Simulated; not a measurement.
# Vibrational modes of FeGe

FeGe (space group P2₁3, No. 198); a = 4.597 Å. Drawn are two of the zone-centre modes. The arrows give direction and relative size of each atom's displacement. Modes computed with PBEsol by linear response, at the computed lattice constants.

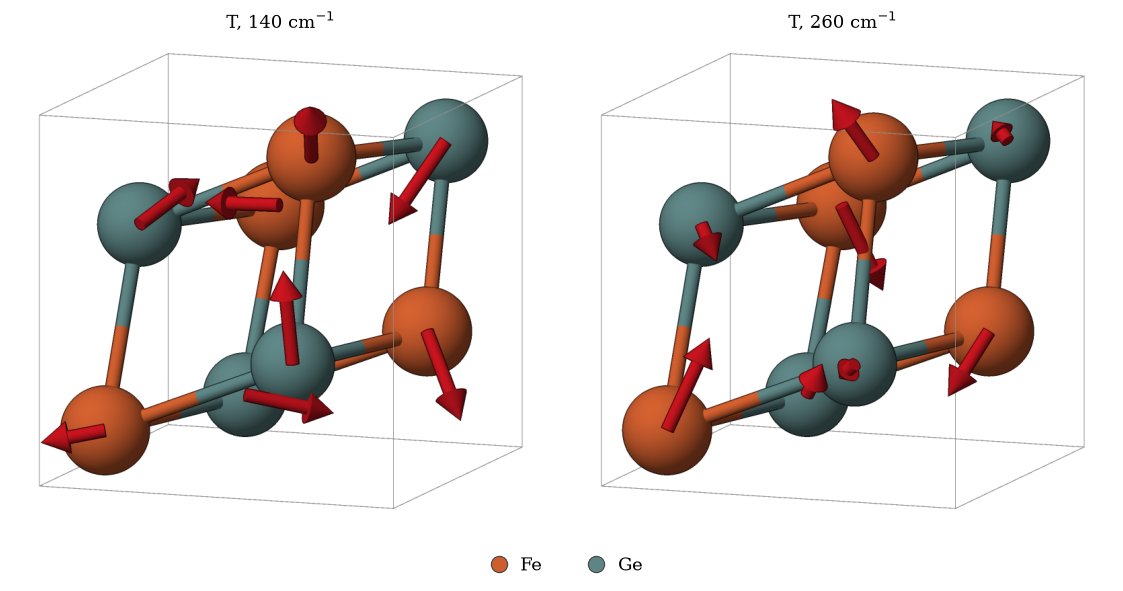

The T mode at 140 cm⁻¹ is threefold, so the motion can also point elsewhere; in it Ge has 60 % of the kinetic energy. The T mode at 260 cm⁻¹ is threefold, so the motion can also point elsewhere; in it Fe has 83 % of the kinetic energy.

The run is spin-polarised and ferromagnetic; other magnetic orders weren't compared here.

Measured cost: 17 s on 1 × NVIDIA GB200 (shared by up to 2 runs) with 16 threads of Arm Neoverse V2, shared host (DFPT phonons, PBEsol, spin-polarised, FeGe, 8 atoms, k-mesh 8×8×8, cutoff 420 eV).
